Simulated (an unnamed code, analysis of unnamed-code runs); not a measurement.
# Charge state 0 of V_O in Al2O3 (R-3c)

Aim: the structure, spin and electronic states of V_O in Al2O3 (R-3c) with charge 0. The model is a cell of 80 host atoms with 1 O taken out.

Program: the unnamed code. Level of theory: plane-wave PAW DFT, PBE; relaxation and single points of a defect supercell. Results are calculated unless marked as measured.

**1. The structure**

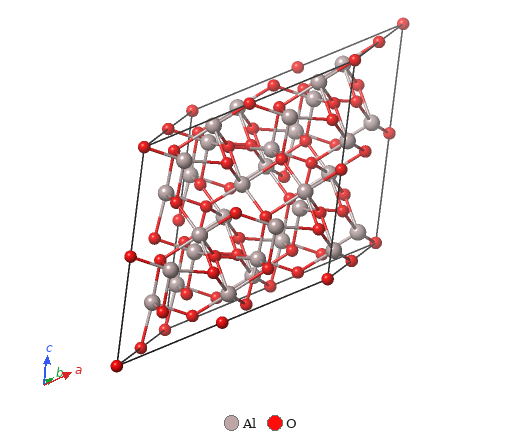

The starting structure, seen slightly off an axis (aluminium light grey, oxygen red). Bonds to atoms that aren't drawn are left out. Some periodic images of atoms are drawn too.

The cell holds 79 atoms: 32 Al and 47 O. Cell: a = 10.361 Å, b = 10.361 Å, c = 10.361 Å, α = 55.3°, β = 55.3°, γ = 55.3°. It derives from Al2O3 (space group R-3c). Nearest the centre at fractional (0.625, 0.278, 0.472): Al2 at 1.87 Å, Al41 at 1.87 Å, Al52 at 1.99 Å, Al53 at 1.99 Å, O79 at 2.55 Å, O16 at 2.55 Å, O18 at 2.65 Å, O57 at 2.65 Å.

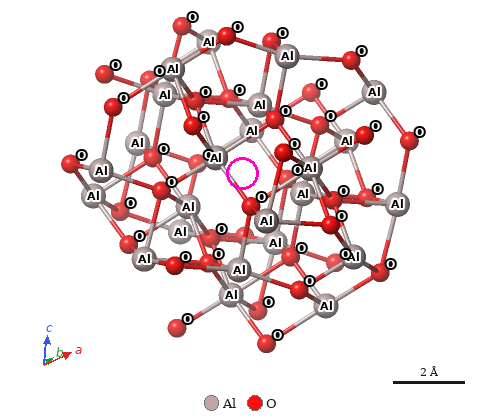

The atoms within 5 Å of the centre. A ring marks the centre wherever it is empty.

As a file:

```xyz
79
Lattice="4.8079 2.7758 8.7484 -4.8079 2.7758 8.7484 0.0000 -5.5517 8.7484" Properties=species:S:1:pos:R:3 pbc="T T T"
Al    0.0000    0.0000    8.5020
Al    0.0000    0.0000   11.1819
Al    0.0000    0.0000    1.9407
Al    0.0000    0.0000    4.6206
O     0.9320   -1.3879    5.4678
O     1.6680    0.1132    7.6549
O    -1.6680   -0.1132    5.4678
O     0.7360    1.5011    5.4678
O    -0.7360   -1.5011    7.6549
O    -0.9320    1.3879    7.6549
Al    0.0000   -2.7758   12.8762
Al    0.0000   -2.7758   15.5562
Al    0.0000   -2.7758    6.3149
Al    0.0000   -2.7758    8.9948
O     0.9320   -4.1637    9.8420
O     1.6680   -2.6626   12.0291
O    -1.6680   -2.8890    9.8420
O     0.7360   -1.2747    9.8420
O    -0.7360   -4.2769   12.0291
O    -0.9320   -1.3879   12.0291
Al   -2.4039    1.3879   12.8762
Al   -2.4039    1.3879   15.5562
Al   -2.4039    1.3879    6.3149
Al   -2.4039    1.3879    8.9948
O    -1.4719    0.0000    9.8420
O    -0.7360    1.5011   12.0291
O    -4.0719    1.2747    9.8420
O    -1.6680    2.8890    9.8420
O    -3.1399   -0.1132   12.0291
O    -3.3360    2.7758   12.0291
Al   -2.4039   -1.3879   17.2504
Al   -2.4039   -1.3879   19.9304
Al   -2.4039   -1.3879   10.6891
Al   -2.4039   -1.3879   13.3691
O    -1.4719   -2.7758   14.2162
O    -0.7360   -1.2747   16.4033
O    -4.0719   -1.5011   14.2162
O    -1.6680    0.1132   14.2162
O    -3.1399   -2.8890   16.4033
O    -3.3360    0.0000   16.4033
Al    2.4039    1.3879   12.8762
Al    2.4039    1.3879   15.5562
Al    2.4039    1.3879    6.3149
Al    2.4039    1.3879    8.9948
O     3.3360    0.0000    9.8420
O     4.0719    1.5011   12.0291
O     0.7360    1.2747    9.8420
O     3.1399    2.8890    9.8420
O     1.4719    2.7758   12.0291
Al    2.4039   -1.3879   17.2504
Al    2.4039   -1.3879   19.9304
Al    2.4039   -1.3879   10.6891
Al    2.4039   -1.3879   13.3691
O     3.3360   -2.7758   14.2162
O     4.0719   -1.2747   16.4033
O     0.7360   -1.5011   14.2162
O     3.1399    0.1132   14.2162
O     1.6680   -2.8890   16.4033
O     1.4719    0.0000   16.4033
Al    0.0000    2.7758   17.2504
Al    0.0000    2.7758   19.9304
Al    0.0000    2.7758   10.6891
Al    0.0000    2.7758   13.3691
O     0.9320    1.3879   14.2162
O     1.6680    2.8890   16.4033
O    -1.6680    2.6626   14.2162
O     0.7360    4.2769   14.2162
O    -0.7360    1.2747   16.4033
O    -0.9320    4.1637   16.4033
Al    0.0000    0.0000   21.6246
Al    0.0000    0.0000   24.3046
Al    0.0000    0.0000   15.0633
Al    0.0000    0.0000   17.7433
O     0.9320   -1.3879   18.5904
O     1.6680    0.1132   20.7775
O    -1.6680   -0.1132   18.5904
O     0.7360    1.5011   18.5904
O    -0.7360   -1.5011   20.7775
O    -0.9320    1.3879   20.7775
```

Known beforehand: the electronic dielectric constant, (3.29, 3.29, 3.26), and the static one, (9.66, 9.66, 11.75), from a response run on this crystal (DFPT, PBEsol) at that run's own cell.

The cell's shortest repeat is 9.6 Å.

**2. Relaxing the atoms, PBE**

Random displacements of about 0.05 Å break the site symmetry at the start, so that the relaxation can reach a distorted minimum if there is one. Forces are taken at the zone centre alone.

q0.relax_smeared/input.yaml reads:

```yaml
crystal:
  lattice:
    - [2.40394176, 1.38791642, 4.3742071]
    - [-2.40394176, 1.38791642, 4.3742071]
    - [0.0, -2.77583285, 4.3742071]
  atoms:
    - { symbol: Al, position: [0.64788771, 0.64788771, 0.64788771] }
    - { symbol: Al, position: [0.85211229, 0.85211229, 0.85211229] }
    - { symbol: Al, position: [0.14788771, 0.14788771, 0.14788771] }
    - { symbol: Al, position: [0.35211229, 0.35211229, 0.35211229] }
    - { symbol: O, position: [0.44385086, 0.05614914, 0.75] }
    - { symbol: O, position: [0.94385086, 0.25, 0.55614914] }
    - { symbol: O, position: [0.05614914, 0.75, 0.44385086] }
    - { symbol: O, position: [0.75, 0.44385086, 0.05614914] }
    - { symbol: O, position: [0.25, 0.55614914, 0.94385086] }
    - { symbol: O, position: [0.55614914, 0.94385086, 0.25] }
  supercell: [2, 2, 2]
  defects: [{ vacancy: 48 }]
basis:
  ecutwfc: 420
  xc_grid: 2
hamiltonian:
  xc: pbe
  pseudopotentials: { kind: paw, paw: { folder: soft_1 } }
kpoints:
  mp_grid: { grid: [1, 1, 1] }
scf:
  occupations: { method: fermi_dirac, width: 0.01 }
  max_iter: 60
output:
  forces: true
  charged_corrections: { epsilon: [3.29, 3.29, 3.26], static_epsilon: [9.66, 9.66, 11.75] }
relax:
  f_tol: 0.01
  max_steps: 80
  random_displacement: { amplitude: 0.05, seed: 6125 }
checkpoint:
  write: "../q0.relax_smeared.run"
  compress: false
  write_wavefunctions: true
  write_every: 100000
```

Run with:

```bash
$ dft run input.yaml --threads 4 --pin off --max-ram 11304MiB --backend cpu --events-out ev --progress --plain --runs-dir out
```

Numbers of over 12 decimals in the logs are rounded to 6 here.

What it wrote:

```text
[... repeated set-up lines and file paths are left out, and long positions are rounded to six places ...]
Engine: dft, aarch64-unknown-linux-gnu
Pseudopotentials: kind: paw
Pseudopotential: Al, paw, valence charge 3, recommended cutoff 420 eV (normal), soft_1/Al.paw
Pseudopotential: O, paw, valence charge 6, recommended cutoff 420 eV (normal), soft_1/O.paw
Functional definition: PBE
  parameter kappa = 0.804
  parameter beta = 0.066725
  exchange = pbe_x(kappa = kappa, mu = beta*pi^2/3)
  correlation = pbe_c(beta = beta)
Crystal: 79 atoms, lattice volume = 700.532 Å³
Basis set: ecut = 420 eV, 13721 PW (Γ), exchange–correlation on 144×144×144 points (8 copies of the dense FFT grid, shifted against one another)
Bands: 268, of which v1, the nominal top of the filled ones, is band 189 counted from 1 (188 counted from 0)
Symmetry: 1 space group operations
k-points: 1
Non-local potential: Al, projectors of the file, l = 0: 2, l = 1: 2, l = 2: 1
Non-local potential: O, projectors of the file, l = 0: 2, l = 1: 2, l = 2: 1
PAW form: soft (Blöchl's): semilocal exchange-correlation on the pseudo side does not see the compensation charge
PAW one-centre angular grid: Al, 110 points (default); XC on 64 Gauss nodes
PAW one-centre angular grid: O, 110 points (default); XC on 64 Gauss nodes
Initial density: superposition of atomic densities (chi_scale 0.1, normalization cell, long waves kept (reshape's long-wave potential 0.18 eV rms))
Initial wavefunctions: pseudopotential atomic-orbital guess
Functional: x = pbe(κ = 0.804, μ = 0.219515), c = pbe(β = 0.066725)
SCF iter   1: F=—  HF=-44011.192818 eV  |F-HF|=—  |Δ(HF+E_count)|=         —  Δρ=1.26e-1  dr2=1.05e2  ethr=3.10e-3  ⟨swp⟩=6.0  Hψ=1135  notcnv=0  defer=46
preconditioner: auto → Resta (q_TF=auto, 2.462 Å⁻¹)  ε∞=3.3  [insulator: Δε(μ)=3.824 eV  Ē_g=17.948 eV  σ=0.010 eV  W_gap=1.00  n_scr=174 (ndim 8)  ℏωp=27.3 eV  f_vac=0.000  D(μ)=0.00/eV (n_scr^D=0)  ε∞_Penn≈3.3]
SCF iter   2: F=—  HF=-43984.402495 eV  |F-HF|=—  |Δ(HF+E_count)|=    2.68e1  Δρ=4.23e-2  dr2=6.33e0  ethr=3.10e-3  ⟨swp⟩=3.0  Hψ=506  notcnv=0  defer=75
SCF iter   3: F=—  HF=-43983.632788 eV  |F-HF|=—  |Δ(HF+E_count)|=   7.70e-1  Δρ=2.16e-2  dr2=1.93e0  ethr=1.67e-3  ⟨swp⟩=2.0  Hψ=313  notcnv=0  defer=75
SCF iter   4: F=—  HF=-43983.589701 eV  |F-HF|=—  |Δ(HF+E_count)|=   4.31e-2  Δρ=2.03e-3  dr2=1.77e-2  ethr=5.11e-4  ⟨swp⟩=4.0  Hψ=387  notcnv=0  defer=75
SCF iter   5: F=—  HF=-43983.598740 eV  |F-HF|=—  |Δ(HF+E_count)|=   9.04e-3  Δρ=1.16e-3  dr2=6.48e-3  ethr=4.69e-6  ⟨swp⟩=2.0  Hψ=491  notcnv=0  defer=75
SCF iter   6: F=—  HF=-43983.599370 eV  |F-HF|=—  |Δ(HF+E_count)|=   6.30e-4  Δρ=1.78e-4  dr2=2.41e-4  ethr=1.72e-6  ⟨swp⟩=2.0  Hψ=359  notcnv=0  defer=75
SCF iter   7: F=—  HF=-43983.600172 eV  |F-HF|=—  |Δ(HF+E_count)|=   8.02e-4  Δρ=9.70e-5  dr2=5.21e-5  ethr=6.39e-8  ⟨swp⟩=2.0  Hψ=382  notcnv=0  defer=75
SCF iter   8: F=—  HF=-43983.600180 eV  |F-HF|=—  |Δ(HF+E_count)|=   7.52e-6  Δρ=4.14e-5  dr2=8.62e-6  ethr=1.38e-8  ⟨swp⟩=2.0  Hψ=382  notcnv=0  defer=75
SCF iter   9: F=-43983.600180 eV  HF=-43983.600180 eV  |F-HF|=3.18e-8  |Δ(HF+E_count)|=   2.37e-7  Δρ=7.07e-6  dr2=2.84e-7  ethr=6.61e-10  ⟨swp⟩=4.0  Hψ=756  notcnv=0
SCF 1 converged in 9 iterations: F = -43983.600180 eV  dr2 = 2.84e-7
  greatest PAW one-centre occupation: 0.859 electrons in one spin orbital (limit 2), on the O atom at site 78 (counted from 0), in its partial waves of l = 0
relax step   1: F+E_penalty+E_count = -43983.60017965 eV  Δ(F+E_penalty+E_count) = +0.000e0 eV  max|allowed force component| = 1.460e0 eV/Å  Δτ_max = 0.0000 Å  (9 SCF iters, dr2 threshold 2.50e-6 eV, accepted)
[... the SCF cycles and remarks between the steps are left out from here to the last step ...]
relax step   2: F+E_penalty+E_count = -43984.63917580 eV  Δ(F+E_penalty+E_count) = -1.039e0 eV  max|allowed force component| = 9.775e-1 eV/Å  Δτ_max = 0.0468 Å  (5 SCF iters, dr2 threshold 1.00e-4 eV, accepted)
relax step   3: F+E_penalty+E_count = -43985.30560681 eV  Δ(F+E_penalty+E_count) = -6.664e-1 eV  max|allowed force component| = 1.218e-1 eV/Å  Δτ_max = 0.0639 Å  (5 SCF iters, dr2 threshold 5.97e-5 eV, accepted)
relax step   4: F+E_penalty+E_count = -43985.31260854 eV  Δ(F+E_penalty+E_count) = -7.002e-3 eV  max|allowed force component| = 4.519e-2 eV/Å  Δτ_max = 0.0195 Å  (5 SCF iters, dr2 threshold 9.27e-7 eV, accepted)
relax step   5: F+E_penalty+E_count = -43985.31200710 eV  Δ(F+E_penalty+E_count) = +6.014e-4 eV  max|allowed force component| = 7.989e-2 eV/Å  Δτ_max = 0.0187 Å  (6 SCF iters, dr2 threshold 1.28e-7 eV, rejected (line search))
SCF iter   1: F=—  HF=-43985.312831 eV  |F-HF|=—  |Δ(HF+E_count)|=         —  Δρ=1.95e-4  dr2=4.52e-4  ethr=7.72e-7  ⟨swp⟩=6.0  Hψ=750  notcnv=0  defer=63
SCF iter   2: F=—  HF=-43985.312747 eV  |F-HF|=—  |Δ(HF+E_count)|=   8.39e-5  Δρ=1.05e-4  dr2=1.11e-4  ethr=1.19e-7  ⟨swp⟩=1.0  Hψ=309  notcnv=0  defer=63
SCF iter   3: F=—  HF=-43985.312717 eV  |F-HF|=—  |Δ(HF+E_count)|=   3.04e-5  Δρ=4.38e-5  dr2=1.27e-5  ethr=2.93e-8  ⟨swp⟩=2.0  Hψ=335  notcnv=0  defer=63
SCF iter   4: F=—  HF=-43985.313217 eV  |F-HF|=—  |Δ(HF+E_count)|=   5.00e-4  Δρ=1.37e-5  dr2=1.16e-6  ethr=3.36e-9  ⟨swp⟩=2.0  Hψ=372  notcnv=0  defer=63
SCF iter   5: F=-43985.313217 eV  HF=-43985.313217 eV  |F-HF|=1.14e-8  |Δ(HF+E_count)|=   7.28e-8  Δρ=2.76e-6  dr2=4.64e-8  ethr=2.65e-11  ⟨swp⟩=3.0  Hψ=836  notcnv=0
SCF 6 converged in 5 iterations: F = -43985.313217 eV  dr2 = 4.64e-8
relax step   6: F+E_penalty+E_count = -43985.31321658 eV  Δ(F+E_penalty+E_count) = -6.080e-4 eV  max|allowed force component| = 4.334e-3 eV/Å  Δτ_max = 0.0093 Å  (5 SCF iters, accepted)
NSCF: frozen V_eff on 1 k-points
the band table was solved once a step of the walk had ended and its energy, with any forces and stress, was formed, with the checks that follow a solve (1219 applications of the Hamiltonian). They found nothing against the state; [...]
SCF converged after 5 iterations
Free energy (F): -43985.313217 eV
Harris-Foulkes:  -43985.313217 eV  (|F-HF|=1.14e-8)
Internal energy: -43985.313217 eV  (E = F + TS)
E sigma→0 (E₀):  -43985.313217 eV
Fermi energy:    11.418253 eV
--- Per-component energies (eV) ---
  E_band       = 377.156911
  E_kinetic    = 8914.583638
  E_local      = -15965.253357  (includes V_loc(G=0)·N_el)
  E_nonlocal   = 2748.566064
  E_hartree    = 6098.578845
  E_xc         = -4652.012321
  E_vxc        = -5338.649908  (∫ρ·V_xc dr)
  E_paw        = -22692.849019  (= ΣΔE_a)
  E_vpaw       = -2179.286708  (= ΣTr[D̂ρ^β])
  E_aug_tail   = 0.037144  (compensation charges beyond the density's cutoff)
  E_ewald      = -18436.964211
  E_smearing   = -0.000000  (= −TS)
  E_closure    = 0.000000  (closes the sum)
  Σ components = -43985.313217   (vs F -43985.313217, Δ=0.00e0)
--- Forces (eV/Å), atoms counted from 1 ---
  atom   1  Al    -0.00087958     0.00083739     0.00015135
  atom   2  Al     0.00046796     0.00028373    -0.00045345
  [... 13 atoms left out ...]
  atom  16  O      0.00150758     0.00433441    -0.00089342
  [... 1 atom left out ...]
  atom  18  O      0.00144056    -0.00105597     0.00227085
  [... 22 atoms left out ...]
  atom  41  Al    -0.00035678    -0.00189939    -0.00019067
  [... 5 atoms left out ...]
  atom  47  O     -0.00004546    -0.00132861     0.00132811
  [... 4 atoms left out ...]
  atom  52  Al     0.00015053     0.00021455    -0.00092000
  atom  53  Al    -0.00002694     0.00103071     0.00062111
  [... 3 atoms left out ...]
  atom  57  O      0.00091148    -0.00126359    -0.00068891
  [... 6 atoms left out ...]
  atom  64  O      0.00112828    -0.00025225    -0.00066156
  [... 14 atoms left out ...]
  atom  79  O     -0.00387481    -0.00022704     0.00054616
  max |Σ_I F_I| component: 2.04e-6 eV/Å
--- Band table (eV) ---
  k-point 0: bands = ["-11.7328", "-10.8140", "-10.7903", "-10.6829", [... 260 left out ...] "19.9929", "20.0662", "20.0779", "20.0973"]
--- Relaxed structure (6 steps of the walk, 5 accepted, 0 SCFs on fresh bases) ---
  F+E_penalty+E_count = -43985.31321658 eV   max|allowed force component| = 4.334e-3 eV/Å
  atoms:
    - { symbol: Al, position: [0.324493, 0.325294, 0.324513] }
    - { symbol: Al, position: [0.436730, 0.420471, 0.427465] }
    [... 13 atoms left out ...]
    - { symbol: O, position: [0.473416, 0.126542, 0.776030] }
    [... 1 atom left out ...]
    - { symbol: O, position: [0.376692, 0.221265, 0.527922] }
    [... 22 atoms left out ...]
    - { symbol: Al, position: [0.814224, 0.322991, 0.329939] }
    [... 5 atoms left out ...]
    - { symbol: O, position: [0.530203, 0.374736, 0.221264] }
    [... 4 atoms left out ...]
    - { symbol: Al, position: [0.573846, 0.072304, 0.575288] }
    - { symbol: Al, position: [0.677068, 0.175147, 0.678147] }
    [... 3 atoms left out ...]
    - { symbol: O, position: [0.874214, 0.222517, 0.529168] }
    [... 6 atoms left out ...]
    - { symbol: O, position: [0.720711, 0.529173, 0.375701] }
    [... 14 atoms left out ...]
    - { symbol: O, position: [0.777501, 0.974423, 0.623886] }
```

Run time: 21 s. Hardware: 4 threads of Arm Neoverse V2, shared host; peak memory 0.94 GiB; 78 s of CPU time.

The steps of the relaxation:

| step | energy less that of the first step (eV) | largest force component (eV/Å) |
| --- | --- | --- |
| 1 | 0.0000 | 1.4604 |
| 2 | -1.0390 | 0.9775 |
| 3 | -1.7054 | 0.1218 |
| 4 | -1.7124 | 0.0452 |
| 5 | -1.7118 | 0.0799 |
| 6 | -1.7130 | 0.0043 |

Relaxation step 5 was tried and not accepted.

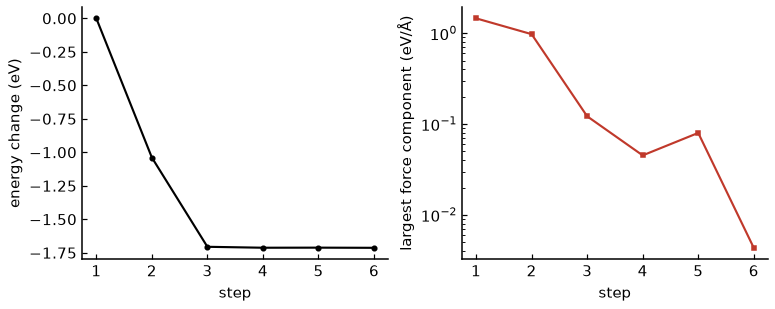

Energy and largest force along the relaxation.

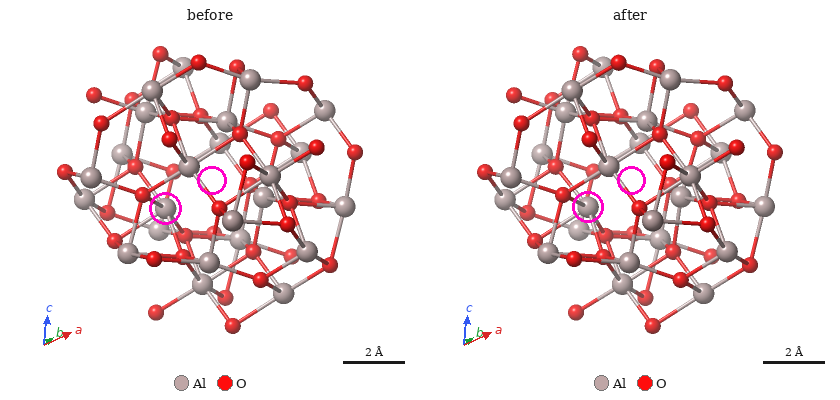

Before and after: the atoms that start within 5 Å of the centre. Al2, which moves most, is ringed if it is among them. A ring with no atom in it marks the empty centre.

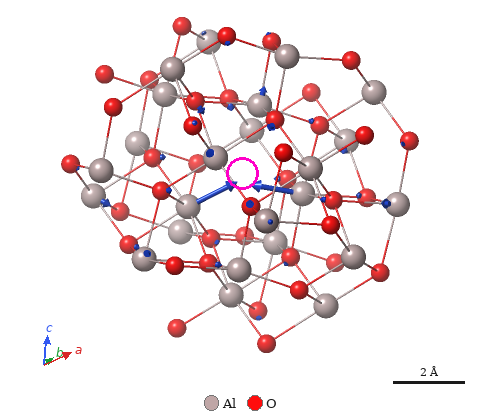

Displacements in the relaxation from the typed sites near the centre, exaggerated, the mean shift taken out; the longest in the cell stands for 0.09 Å. A ring marks the centre wherever it is empty.

The atoms that moved most (Å, from the sites as typed, ahead of the random displacement, the mean shift of all atoms taken out):

```
atom      dx      dy      dz  length
 Al2   0.078   0.005   0.049   0.092
Al41  -0.043  -0.064  -0.049   0.091
Al33   0.016   0.016  -0.003   0.023
 Al4  -0.022  -0.006   0.003   0.023
Al53   0.009  -0.013   0.011   0.019
Al52   0.007  -0.014  -0.011   0.019
 O79  -0.015   0.010  -0.001   0.018
 O16  -0.001   0.018   0.001   0.018
```

The largest force component ends at 0.0043 eV/Å, within the tolerance of 0.01 eV/Å. The energy fell by 1.71 eV, counted from the randomly displaced start.

The atoms nearest to the centre after the run:

```csv
atom,distance (Å)
Al2,1.779
Al41,1.789
Al52,2.003
Al53,2.014
O16,2.530
O79,2.531
O18,2.634
O57,2.648
```

[end of part 1 of 2]

[Logs are printed without paths, hosts, clocks, repeated set-up lines and the standing remarks that a program may print on its own settings, such as how far it seeks lower states.]

[Hosts, paths, dates, database ids (printed as entryN), source tags and the programs' standing remarks are cut or masked in the printed files.]

[A defect's name tells the site on which it was built; relaxed atoms can leave that site.]

[For some hosts the program warned that the k-mesh of the response run may be too coarse for force constants and the static dielectric constant; such warnings are not shown here.]
